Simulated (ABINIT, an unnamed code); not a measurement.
# LiBr (Fm-3m): Bethe-Salpeter spectra with ABINIT, part 3 of 3

Aim: follow the lowest exciton of LiBr (Fm-3m) as the mesh is refined.

ABINIT 10.8.3.22 (patched build) and the unnamed code; PBE and many-body steps on it, plane waves. Known limits of the many-body steps: not at the basis limit; no spin-orbit coupling; coarse k mesh; bindings not settled in the k mesh.

So far. Step 13 (Empty states on the mesh, 8×8×8 mesh, 19 bands): On this mesh the gap is 4.986 eV.

**15. Window without empty bands**

Level of this step: Bethe-Salpeter equation on PBE with a scissors shift, plane waves, norm-conserving pseudopotentials (ABINIT).

run.abi reads:

```
acell 3*1.0 Angstrom
rprim 
  0.000000000000 2.750650000000 2.750650000000
  2.750650000000 0.000000000000 2.750650000000
  2.750650000000 2.750650000000 0.000000000000
ntypat 2
znucl 3 35
natom 2
typat 1 2
xred 
  0.000000000000 0.000000000000 0.000000000000
  0.500000000000 0.500000000000 0.500000000000
pp_dirpath "pseudos"
pseudos "Li.upf, Br.upf"
ecut 33
ngkpt 4 4 4
nshiftk 1
shiftk 0 0 0
kptopt 1
chksymbreak 0
istwfk *1
occopt 1
irdwfk 1
optdriver 99
bs_calctype 1
mbpt_sciss 1.958 eV
bs_loband 3
nband 5
bs_exchange_term 1
bs_coulomb_term 11
bs_coupling 0
bs_algorithm 1
bs_freq_mesh 0 10 0.1 eV
zcut 0.15 eV
ecuteps 4
ecutwfn 16.5
inclvkb 2
irdscr 1
indata_prefix "in"
outdata_prefix "out"
tmpdata_prefix "tmp"
```

Run with:

```sh
abinit run.abi > log
```

Numbers of over 12 decimals in the logs are rounded to 6 here.

The log of the run:

```text
.Version 10.8.3.22 of ABINIT. v10.8.2 released Aug 2026.

 Symmetries : space group Fm -3 m (#225); Bravais cF (face-center cubic)
================================================================================
 Values of the parameters that define the memory need of the present run
     intxc =       0    ionmov =       0      iscf =       7    lmnmax =       6
     lnmax =       6     mgfft =      30  mpssoang =       3    mqgrid =    3001
     natom =       2  nloc_mem =       1    nspden =       1   nspinor =       1
    nsppol =       1      nsym =      48    n1xccc =    2501    ntypat =       2
    occopt =       1   xclevel =       2
-    mband =           5        mffmem =           1         mkmem =           8
       mpw =         934          nfft =       27000          nkpt =           8
================================================================================
  Rough estimation (10% accuracy) of disk space for files :
================================================================================

--------------------------------------------------------------------------------
------------- Echo of variables that govern the present computation ------------
--------------------------------------------------------------------------------
 -outvars: echo values of preprocessed input variables --------
            acell      1.8897261259E+00  1.8897261259E+00  1.8897261259E+00 Bohr

     bs_algorithm           1
     bs_freq_mesh      0.00000000E+00  3.67493222E-01  3.67493222E-03 Hartree
        bs_loband           3
      chksymbreak           0
             ecut      1.65000000E+01 Hartree
          ecuteps      4.00000000E+00 Hartree
          ecutwfn      1.65000000E+01 Hartree
-          fftalg         112
           irdscr           1
[...]
--- Pseudopotential description ------------------------------------------------
- Li Generated using ONCVPSP code by D. R. Hamann
-  3.00000   3.00000  171031                  znucl, zion, pspdat
12 -101130 1 -1 1944                          pspcod,pspxc,lmax,lloc,mmax
     nproj     2     2     0
  pspatm : epsatm=    2.74360059
         --- l  ekb(1:nproj) -->
[...]
pspatm: atomic psp has been read  and splines computed

- Br Generated using ONCVPSP code by D. R. Hamann
- 35.00000   7.00000  171031                  znucl, zion, pspdat
12 -101130 2 -1 1098                          pspcod,pspxc,lmax,lloc,mmax
     nproj     2     2     2
  pspatm : epsatm=   11.64859065
         --- l  ekb(1:nproj) -->
[...]
1    5.292495    0.880691
             2    2.589748    0.385882
 pspatm: atomic psp has been read  and splines computed

   1.43921912E+02                                ecore*ucvol(ha*bohr**3)
--------------------------------------------------------------------------------

 ==== K-mesh for the wavefunctions ====
 Number of points in the irreducible wedge :     8
 Reduced coordinates and weights :

     1)     0.00000000E+00  0.00000000E+00  0.00000000E+00       0.01563
     2)     2.50000000E-01  0.00000000E+00  0.00000000E+00       0.12500
     3)     5.00000000E-01  0.00000000E+00  0.00000000E+00       0.06250
[...]
Together with 48 symmetry operations and time-reversal symmetry
 yields    64 points in the full Brillouin Zone.

 ==== Q-mesh for the screening function ====
 Number of points in the irreducible wedge :     8
 Reduced coordinates and weights :

[...]
7)     5.00000000E-01  5.00000000E-01  0.00000000E+00       0.04688
     8)    -2.50000000E-01  5.00000000E-01  2.50000000E-01       0.09375

 Together with 48 symmetry operations and time-reversal symmetry
 yields    64 points in the full Brillouin Zone.

--- !ERROR
message: |
    BSp%nbnds cannot be smaller than homo
    while BSp%nbnds = 5 and Dtset%nelect =    10.00

--- from the log ---
BSp%nbnds cannot be smaller than homo
    while BSp%nbnds = 5 and Dtset%nelect =    10.00
```

The run stopped with an error.

The program's words: BSp%nbnds cannot be smaller than homo while BSp%nbnds = 5 and Dtset%nelect =    10.00

The fault put into this input: window without empty bands.

**16. The runs together**

```csv
run,mesh,transitions,broadening (eV),direct gap (eV),lowest state (eV),binding (eV),mesh cell's term (eV),tallest peak (eV),height
excitons,4×4×4,768,0.15,6.896,5.951,0.945,0.889,6.80,13.8
triplet (no exchange term),4×4×4,384,0.15,6.896,5.920,0.976,0.889,-,-
beyond Tamm-Dancoff,4×4×4,384,0.15,6.896,5.960,0.936,0.889,6.80,13.0
RPA with local fields (no direct term),4×4×4,768,0.15,6.896,-,-,-,9.60,10.4
model screening,4×4×4,768,0.15,6.896,-,-,0.862,6.90,13.8
"denser, shifted k mesh (6×6×6)",6×6×6,2592,0.15,6.983,-,-,0.575,6.90,9.76
"denser, shifted k mesh (8×8×8)",8×8×8,6144,0.15,6.945,-,-,0.431,7.30,8.96
```

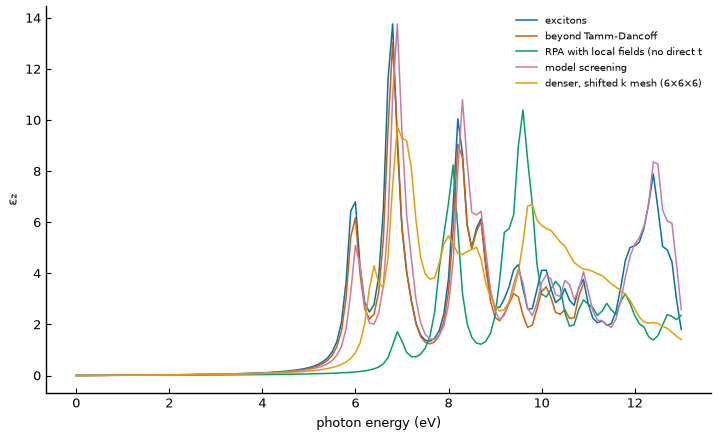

The spectra of the runs.

**17. Outcome**

```
excitons                               : lowest state 5.951 eV (not settled in the k mesh)
triplet (no exchange term)             : lowest state 5.920 eV (not settled in the k mesh)
beyond Tamm-Dancoff                    : lowest state 5.960 eV (not settled in the k mesh)
RPA with local fields (no direct term) : tallest peak 9.6 eV
model screening                        : tallest peak 6.9 eV
denser, shifted k mesh (6×6×6)         : tallest peak 6.9 eV
denser, shifted k mesh (8×8×8)         : tallest peak 7.3 eV
```

**Reading.** On the 4×4×4 mesh the lowest exciton lies at 5.951 eV, 0.945 eV below the direct gap; one cell of the mesh carries a screened Coulomb term of 0.89 eV, so this binding is not shown settled. Triplet (no exchange term), against «excitons (4×4×4)»: the lowest state moves by −0.031 eV (keys changed: nband, bs_exchange_term and bs_freq_mesh). Triplets are dark. Beyond Tamm-Dancoff, against «excitons (4×4×4)»: the lowest state moves by +0.009 eV (keys changed: nband, bs_coupling and bs_freq_mesh). RPA with local fields (no direct term), against «excitons (4×4×4)»: the tallest peak goes from 6.80 eV to 9.60 eV (keys changed: bs_coulomb_term, bs_algorithm, bs_haydock_niter and bs_haydock_tol). Model screening, against «excitons (4×4×4)»: the tallest peak goes from 6.80 eV to 6.90 eV (keys changed: bs_coulomb_term, bs_algorithm, irdscr, mdf_epsinf, irdden, bs_haydock_niter and bs_haydock_tol). Denser, shifted k mesh (6×6×6), against «model screening (4×4×4)»: the tallest peak stays (keys changed: ngkpt, shiftk, kptopt and ecuteps). Denser, shifted k mesh (8×8×8), against «denser, shifted k mesh (6×6×6)»: the tallest peak goes from 6.90 eV to 7.30 eV (keys changed: ngkpt). For «beyond Tamm-Dancoff» the program prints the energy to 0.01 eV alone, so further digits and smaller shifts mean nothing. A rigid shift treats all transitions alike. In the G0W0 table the openings from the upper filled bands to the empty bands at the same k run from +1.96 to +2.17 eV (median +2.17), where the shift is +1.96 eV, so peaks stand off by such differences. Lines within a few meV of each other can be one level split by numerical noise, or distinct levels. Screening is static and electronic alone, and only transitions inside the band window count. The 4×4×4 mesh is coarse for this cell, which bears on the long-range parts of exchange and screening. The many-body steps are scalar-relativistic: spin-orbit coupling is not in them.

[Paths, hosts, dates, memory and timing lines, banners, echoed tables and standing remarks are left out of the program output.]

[Logs are printed without paths, hosts, clocks, repeated set-up lines and the standing remarks that a program may print on its own settings, such as how far it seeks lower states.]

[Runs of the session that timed out or met a known fault of the program may be left out.]

[Hosts, paths, dates, database ids (printed as entryN), source tags and the programs' standing remarks are cut or masked in the printed files.]

[G0W0 gaps are taken among the corrected bands and points alone; a level outside them can change the order at an edge.]

[Where the unnamed code stands beside ABINIT at settings called matched, ABINIT's density can come from a denser mesh and the files from another edition; pairs whose starting gaps differed by over 0.03 eV were left out, so agreement reads better than it is.]
